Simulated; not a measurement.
# HCl₂ (doublet): trial inputs and their diagnosis at distance Cl1–H2 along a hydrogen transfer = 1.883 Å

1 input is run for HCl₂ (doublet) as typed; the log has to tell whether the result can be used and what must change.

Computed with an electronic-structure code, Gaussian basis. Level: the settings change from run to run.

### Step 1. The geometry

The geometry derives from fragments relaxed apart (PBE0/def2-TZVP) and kept rigid, so it is no stationary point. A hydrogen atom is moved between rigid fragments.

3 atoms, charge 0, spin multiplicity 2.

Atoms are counted from 1 here; the program's logs count them from 0.

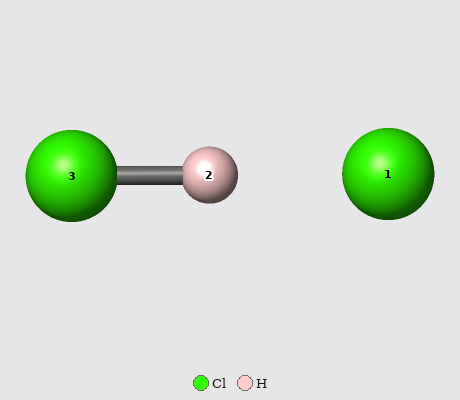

The geometry (chlorine green, hydrogen pink); atoms are numbered from 1 in the order of the file.

### Step 2. Try 1

Input file in.yaml:

```yaml
crystal:
  periodic: [false, false, false]
  atoms:
    - {symbol: Cl, position_ang: [0.000000, 0.000000, -1.739000]}
    - {symbol: H, position_ang: [0.000000, 0.000000, 0.144000]}
    - {symbol: Cl, position_ang: [0.000000, 0.000000, 1.595000]}
basis:
  gaussian: {orbitals: cc-pVDZ}
magnetization: {spin_polarized: false, initial_magnetization: 1}
correlation: {active_space: {window: {electrons: 1, orbitals: 3}, states: [{multiplicity: 2, weights: [1, 1, 1, 1]}]}}
output: {forces: true}
```

Launch:

```sh
> dft run in.yaml --threads 1 --pin off --events-out ev --progress --plain --max-ram 2393MiB
```

The log of the run:

```text
Functional definition: HF
  name "HF"
  cite "Fock, Z. Phys. 61, 126 (1930) doi:10.1007/BF01340294"
  parent pbe
  exchange = exact_x
  correlation = 0
751 factors; integrals over basis functions are off by at most 2.1e-7 eV
mean field evaluation 1: about -25020.5997 eV, gradient 1.1e1 eV
mean field evaluation 2: about -25020.6060 eV, gradient 1.1e1 eV
mean field evaluation 4: about -25021.5119 eV, gradient 1.5e0 eV
mean field evaluation 8: about -25021.5411 eV, gradient 1.4e-4 eV
mean field evaluation 16: about -25021.6264 eV, gradient 8.0e-1 eV
mean field evaluation 32: about -25021.5411 eV, gradient 2.9e-6 eV
mean field evaluation 64: about -25021.3505 eV, gradient 3.8e0 eV
mean field evaluation 96: about -25019.2505 eV, gradient 8.8e0 eV
mean field evaluation 128: about -25021.7206 eV, gradient 2.0e-1 eV
mean field evaluation 160: about -25021.7175 eV, gradient 7.9e-1 eV
mean field -25021.72105019 eV, -919.5312882627 hartree, gradient 1.5e-6 eV, S^2 0.750000; 12 other end points of the search recorded, 0 dependent functions left out
reference -25021.72105019 eV, -919.5312882627 hartree; 18, 17 occupied and 23, 24 virtual orbitals, 751 factors
Error: 4 states are sought, and the space of determinants holds 3 states of this symmetry and spin
```

Wall time 1.7 s (1 thread of Arm Neoverse V2, shared host).

**Diagnosis.** The run stopped with an error. It says: «4 states are sought, and the space of determinants holds 3 states of this symmetry and spin». Cure: ask for fewer states or enlarge the space.

### Step 3. How the runs ended

| try | level | ended | cause | time |
| --- | --- | --- | --- | --- |
| 1 | CASSCF(1,3)/cc-pVDZ | stopped by an error | 4 states are sought, and the space of determinants holds 3 states of this symmetry and spin | 1.7 s |

1 stopped by an error.
